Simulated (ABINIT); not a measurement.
## AlN (scaled on purpose to 1.08 of the tabulated volume): shift of the fundamental gap against temperature, fitted and tested on a withheld row

System: AlN (scaled on purpose to 1.08 of the tabulated volume), 1 Al and 1 N in the cell, space group Fm-3m. Cell as run: a = 2.952, b = 2.952, c = 2.952 Å, angles 60.0, 60.0, 60.0°, 2 atoms.

Method: DFT LDA, scalar-relativistic, plane waves, PseudoDojo norm-conserving pseudopotentials (ABINIT 10.8.3). Settings shared by all rows: cutoff 42 Ha, 24×24×24 k-mesh, fixed occupations, 4×4×4 q-mesh, fine mesh 24×24×24, 14 bands, sternheimer 1, zcut 0.01 eV, froehlich correction on. The Fröhlich pole makes the plain sum converge as a + b/N at large N. The last two meshes, N = 16 and 24, extrapolate to a = -303 meV, against -327 meV with the analytic term on the densest mesh; coarser meshes do not yet follow the law. Without the analytic Fröhlich term at the zone centre the densest mesh gives -241 meV against -327 meV with it. The difference is the size of the analytic term on this mesh.

Non-adiabatic Allen-Heine-Cardona theory, fixed cell.

Computed values, one withheld:

```tsv
temperature (K)	shift of the fundamental gap (meV)
0	-327
100	-329
200	-338
300	-359
400	-392
500	?
600	-481
700	-532
800	-586
```

What shift of the fundamental gap should the row at temperature = 500 K hold? Fit a suitable law to the other rows.

**Law.** In a one-oscillator model the gap shift follows the Bose–Einstein number n = 1/(exp(Θ/T) − 1). A scan over Θ on the fitted rows gives the least misfit at Θ = 890 K, and the rest is a straight line in n. In symbols, ΔE = c0 + c1 n, with shift of the fundamental gap in meV.

**Fit.** Least squares on 8 rows: the means are 0.170036 for n and -418 for the value; the sums about the means are Sxx = 0.264301 and Sxy = -137.881. So c1 = Sxy/Sxx = -521.68 and c0 = -418 − c1 × 0.170036 = -329.3.

```tsv
temperature (K)	n	computed	fit	computed − fit
0	0	-327	-329.3	2.3
100	1.364e-4	-329	-329.4	0.4
200	0.011817	-338	-335.5	-2.5
300	0.054268	-359	-357.6	-1.4
400	0.12116	-392	-392.5	0.5
600	0.29346	-481	-482.4	1.4
700	0.38972	-532	-532.6	0.6
800	0.48973	-586	-584.8	-1.2
```

An adiabatic single oscillator would have c0 = c1/2 = -261 meV; the fit has c0 = -329 meV. The two need not agree: several modes take part, and in a polar crystal a non-adiabatic part adds to the shift at all temperatures.

**Prediction.** At temperature = 500 K, n = 0.20285, so the law predicts -435.1 meV. The computed value is -434 meV, 1.1 above the prediction (0.3 % of it). The row lies between fitted rows, so this is an interpolation. The miss is smaller than the rms residual of the fit, 1.5.

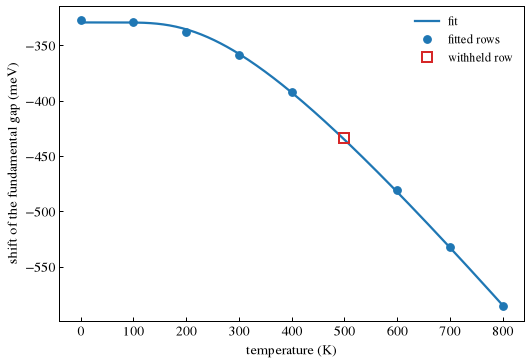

The rows, the fitted law and the withheld row.

Measured cost of this study's runs, whether or not they are used above (ABINIT, LDA, AlN, 2 atoms, cutoff 42 Ha, q-mesh 4×4×4), all on 4 MPI ranks of Arm Neoverse V1, shared host:

| run | k-mesh | dense mesh | wall time |
| --- | --- | --- | --- |
| phonons and first-order potentials by linear response | 8×8×8 | – | 12 min |
| electron-phonon self-energy | 24×24×24 | 24×24×24 | 94 s |

Each time is that of one step. Some steps read the files of earlier runs, which need not all be listed here.

[Launcher and loader lines and one remark on files are left out of these logs.]

[Logs are printed without paths, hosts, clocks, repeated set-up lines and the standing remarks that a program may print on its own settings, such as how far it seeks lower states.]

[Hosts, paths, dates, database ids (printed as entryN), source tags and the programs' standing remarks are cut or masked in the printed files.]
